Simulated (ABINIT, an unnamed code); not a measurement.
Two runs on InF3 (R-3c).

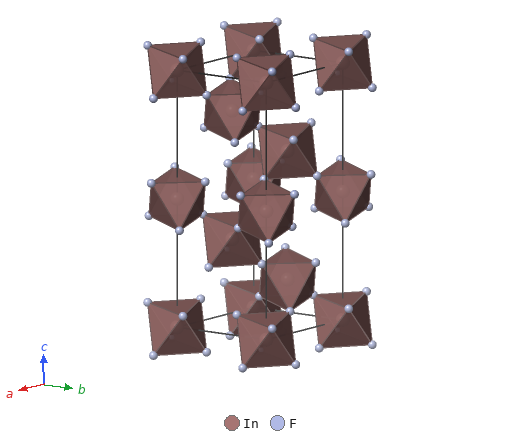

The structure (indium brown, fluorine light blue). Some periodic images of atoms are drawn too.

It takes space group R-3c (No. 167, trigonal). The conventional cell has a = 5.204 Å, b = 5.204 Å, c = 14.723 Å, α = 90.00°, β = 90.00°, γ = 120.00°. Nearest to In lie 6 F at 2.08 Å. F has 2 In at 2.08 Å nearest. Farther neighbours and most contacts between anions are not listed.

```xyz
8
Lattice="2.6021 1.5023 4.9075 -2.6021 1.5023 4.9075 0.0000 -3.0047 4.9075" Properties=species:S:1:pos:R:3 pbc="T T T"
In    0.0000    0.0000    7.3613
In    0.0000    0.0000    0.0000
F    -0.9219    1.4079    6.1344
F     1.6802    0.0945    6.1344
F     0.7583    1.5023    8.5881
F    -1.6802   -0.0945    8.5881
F     0.9219   -1.4079    8.5881
F    -0.7583   -1.5023    6.1344
```

The cell and positions are those that the Materials Project relaxed with its own functionals (PBE, PBE+U or r2SCAN), kept fixed.

The first (ABINIT, G0W0 on LDA, norm-conserving files, 2×2×2 mesh, 110 bands, screening to 114.3 eV, Godby-Needs plasmon pole) moved the gap on the mesh from 4.00 eV to 6.85 eV.

Q: What gap does the second give (unnamed code, G0W0 on LDA, norm-conserving files, 2×2×2 mesh, 110 bands, screening to 114.29 eV, contour deformation)?

6.94 eV, that is +0.09 eV from the first. These two treatments agree here; that need not hold for other pole counts or grids.

In the G0W0 run levels were corrected at 2 k points alone, so a gap called «on the mesh» is the least over those, and an edge elsewhere would be missed.

The 2×2×2 mesh is coarse for this cell (its supercell is 12 Å along the shortest edge). The RPA ε∞ on it, from the LDA start, is 2.45 and 2.52; such meshes misread the long-range screening, most where the gap is narrow.

Wall times in the study that this comes from, which may hold more runs than are used here (LDA, InF3, 8 atoms), on shared hosts:

| program | run | k-mesh | cutoff | bands | empty bands | screening cutoff | frequencies | hardware | wall time |
| --- | --- | --- | --- | --- | --- | --- | --- | --- | --- |
| unnamed code | G0W0 | 2×2×2 | 979.6 eV | – | 76 | 114.3 eV | contour deformation | 4 threads of Arm Neoverse N1 | 14 s |

Each time is that of one step. Some steps read the files of earlier runs, which need not all be listed here.

[Paths, hosts, dates, memory and timing lines, banners, echoed tables and standing remarks are left out of the program output.]

[Logs are printed without paths, hosts, clocks, repeated set-up lines and the standing remarks that a program may print on its own settings, such as how far it seeks lower states.]

[Runs of the session that timed out or met a known fault of the program may be left out.]

[Hosts, paths, dates, database ids (printed as entryN), source tags and the programs' standing remarks are cut or masked in the printed files.]

[G0W0 gaps are taken among the corrected bands and points alone; a level outside them can change the order at an edge.]

[Where the unnamed code stands beside ABINIT at settings called matched, ABINIT's density can come from a denser mesh and the files from another edition; pairs whose starting gaps differed by over 0.03 eV were left out, so agreement reads better than it is.]
